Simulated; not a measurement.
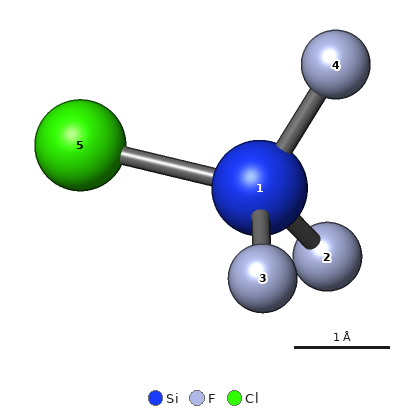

*The input geometry (ball-and-stick view, seen at a tilt; atoms are numbered from 1 in the order of the input).*

**Single-point calculation, with input and output: SiClF3**

System: SiClF3.
Method: RKS B3LYP-D4/def2-TZVPP.

The geometry comes from this level: PBE0-D4/def2-TZVP.

**The input**
```yaml
crystal:
  periodic: [false, false, false]
  atoms:
    - {symbol: Si, position_ang: [-0.923287, -0.008698, -0.332486]}
    - {symbol: F, position_ang: [-0.181560, -1.149005, -1.108703]}
    - {symbol: F, position_ang: [-2.374495, 0.121691, -0.906908]}
    - {symbol: F, position_ang: [-1.020321, -0.415828, 1.176752]}
    - {symbol: Cl, position_ang: [0.061249, 1.721177, -0.526109]}
basis:
  gaussian: {orbitals: def2-TZVPP}
hamiltonian: {xc: {name: B3LYP}, dispersion: d4}
```

Run on 8 threads of Arm Neoverse V2, 23 GiB of memory available, shared host.

Run as:
```bash
dft run in.yaml --threads 8 --pin off --events-out ev --progress --plain --max-ram 19148MiB
```

**Log**
```
Functional definition: B3LYP
  name "B3LYP"
  cite "Stephens, Devlin, Chabalowski & Frisch, J. Phys. Chem. 98, 11623 (1994) doi:10.1021/j100096a001"
  cite "Becke, Phys. Rev. A 38, 3098 (1988) doi:10.1103/PhysRevA.38.3098"
  cite "Lee, Yang & Parr, Phys. Rev. B 37, 785 (1988) doi:10.1103/PhysRevB.37.785"
  cite "Vosko, Wilk & Nusair, Can. J. Phys. 58, 1200 (1980) doi:10.1139/p80-159"
  parameter a0 = 0.2
  parameter ax = 0.72
  parameter ac = 0.81
  exchange = (1 - a0 - ax)*slater_x + ax*b88_x + a0*exact_x
  correlation = (1 - ac)*vwn_rpa_c + ac*lyp_c
1072 factors; their error is unknown
mean field evaluation 1: about -28559.0682 eV, gradient 5.6e1 eV
mean field evaluation 2: about -28552.9120 eV, gradient 9.0e1 eV
mean field evaluation 4: about -28563.1455 eV, gradient 1.0e0 eV
mean field evaluation 8: about -28563.2067 eV, gradient 1.3e-1 eV
mean field -28563.20667371 eV, -1049.6784844221 hartree, gradient 6.5e-5 eV, S^2 0.000000; 0 other end points of the search recorded, 0 dependent functions left out
reference -28563.20687796 eV, -1049.6784919280 hartree; 29, 29 occupied and 148, 148 virtual orbitals, 1072 factors
Total energy: -28563.40998458 eV, -1049.6859559585 hartree
```

**Summary**

```csv
quantity,value
outcome,converged
total energy,−28563.4100 eV
mean-field energy,−28563.2069 eV
dispersion energy,−0.2031 eV
SCF solution under orbital rotations,stable
wall time,0.85 s (CPU time 5.2 s)
peak memory,0.5 GiB
```
